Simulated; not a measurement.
# Density of states and valence spectrum of PbSe monolayer

PbSe monolayer, with a = 4.450 Å and b = 4.310 Å in the plane. Computed with LDA (a plane-wave cutoff of 420 eV and 6 × 6 × 1 k-points). Each shell's density of states is weighted with its atomic cross section and its angular factor (linearly polarised light, analyser at 0°) and broadened (Gaussian of 0.6 eV, Lorentzian of 0.2 eV growing by 0.03 eV per eV of depth). Atoms further below the surface count less.

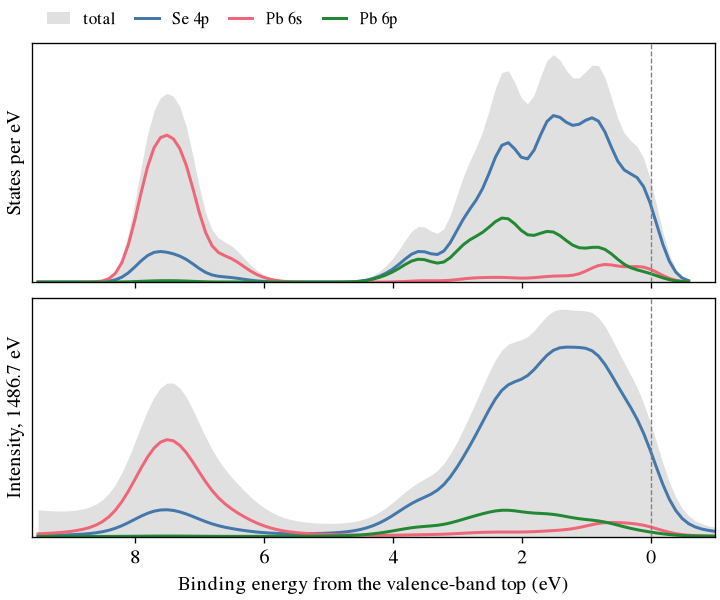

Of the filled states in the plot 18 % are Pb 6p, but they give 8 % of the intensity that these states yield at 1486.7 eV, since their cross section per electron is small. In the plot the spectrum peaks at 1.4 eV (Se 4p, 83 %) and 7.5 eV (Pb 6s, 63 %). Other strong lines lie outside the plot: Se 4s at 11.7 eV and Pb 5d at 16.1 eV. Measured levels of such inner shells lie deeper. Spin–orbit coupling, left out here, splits the Pb 5d line. With the lifetime broadening chosen here, their tails reach into the plot and count in the shares.

Measured spectra hold satellites and a background too, and their peaks are shifted by self-energy effects. Spin–orbit coupling is left out. It splits the 6p states of Pb by over 1 eV, so the real states there look different.

The run (SCF, states at listed k-points, fields at the nuclei and DOS, LDA, PbSe, 4 atoms, k-mesh 6×6×1, cutoff 420 eV) took 6.3 s on 8 threads of Arm Neoverse V1, shared host.
